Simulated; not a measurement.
## Single-point calculation of B₂H₂OF

- system: B₂H₂OF, multiplicity 2
- method: UKS B3LYP-D4/def2-TZVPP

The geometry comes from this level: PBE0-D4/def2-TZVP.

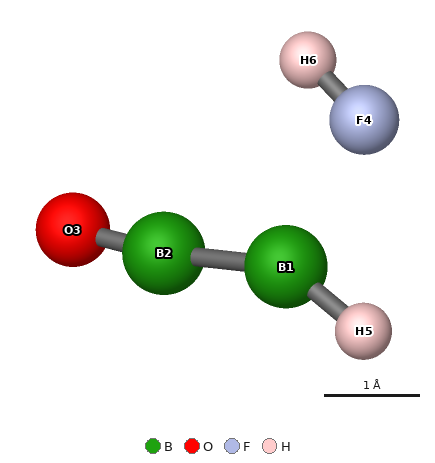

*The structure (ball-and-stick view, seen at a tilt; atoms are numbered from 1 in the order of the input).*

Bond lengths as drawn: B–B 1.61 Å, B–H 1.18 Å, B–O 1.21 Å and F–H 0.93 Å.

Input file
```yaml
crystal:
  periodic: [false, false, false]
  atoms:
    - {symbol: B, position_ang: [-0.288677, 0.529000, -0.536821]}
    - {symbol: B, position_ang: [-0.730136, -0.963207, -0.117207]}
    - {symbol: O, position_ang: [-0.926110, -2.105196, 0.241805]}
    - {symbol: F, position_ang: [1.084624, 0.894638, 0.497039]}
    - {symbol: H, position_ang: [-0.575274, 1.589324, -0.960144]}
    - {symbol: H, position_ang: [1.419569, 0.095410, 0.845288]}
basis:
  gaussian: {orbitals: def2-TZVPP}
magnetization: {spin_polarized: true, initial_magnetization: 1}
hamiltonian: {xc: {name: B3LYP}, dispersion: d4}
```

Command:
```bash
dft run in.yaml --threads 2 --pin off --events-out ev --progress --plain --max-ram 4352MiB
```

The program's output
```
Functional definition: B3LYP
  name "B3LYP"
  cite "Stephens, Devlin, Chabalowski & Frisch, J. Phys. Chem. 98, 11623 (1994) doi:10.1021/j100096a001"
  cite "Becke, Phys. Rev. A 38, 3098 (1988) doi:10.1103/PhysRevA.38.3098"
  cite "Lee, Yang & Parr, Phys. Rev. B 37, 785 (1988) doi:10.1103/PhysRevB.37.785"
  cite "Vosko, Wilk & Nusair, Can. J. Phys. 58, 1200 (1980) doi:10.1139/p80-159"
  parameter a0 = 0.2
  parameter ax = 0.72
  parameter ac = 0.81
  exchange = (1 - a0 - ax)*slater_x + ax*b88_x + a0*exact_x
  correlation = (1 - ac)*vwn_rpa_c + ac*lyp_c
763 factors; their error is unknown
mean field evaluation 1: about -6143.6298 eV, gradient 4.4e1 eV
mean field evaluation 2: about -6098.8362 eV, gradient 1.0e2 eV
mean field evaluation 4: about -6150.3761 eV, gradient 7.2e0 eV
mean field evaluation 8: about -6150.5233 eV, gradient 1.4e-1 eV
mean field evaluation 16: about -6150.5355 eV, gradient 5.6e-4 eV
mean field -6150.53550666 eV, -226.0280108871 hartree, gradient 3.5e-5 eV, S^2 0.754057; 0 other end points of the search recorded, 0 dependent functions left out
reference -6150.53573970 eV, -226.0280194511 hartree; 15, 14 occupied and 137, 138 virtual orbitals, 763 factors
Total energy: -6150.65886422 eV, -226.0325441938 hartree
```

Summary

```json
{"quantity": "outcome", "value": "converged"}
{"quantity": "total energy", "value": "−6150.6589 eV"}
{"quantity": "mean-field energy", "value": "−6150.5357 eV"}
{"quantity": "dispersion energy", "value": "−0.1231 eV"}
{"quantity": "⟨S²⟩", "value": "0.754"}
{"quantity": "SCF solution under orbital rotations", "value": "stable"}
{"quantity": "hardware", "value": "2 threads of Arm Neoverse V1, 23 GiB of memory available, shared host"}
{"quantity": "wall time", "value": "3.2 s (CPU time 6.2 s)"}
{"quantity": "peak memory", "value": "0.26 GiB"}
```
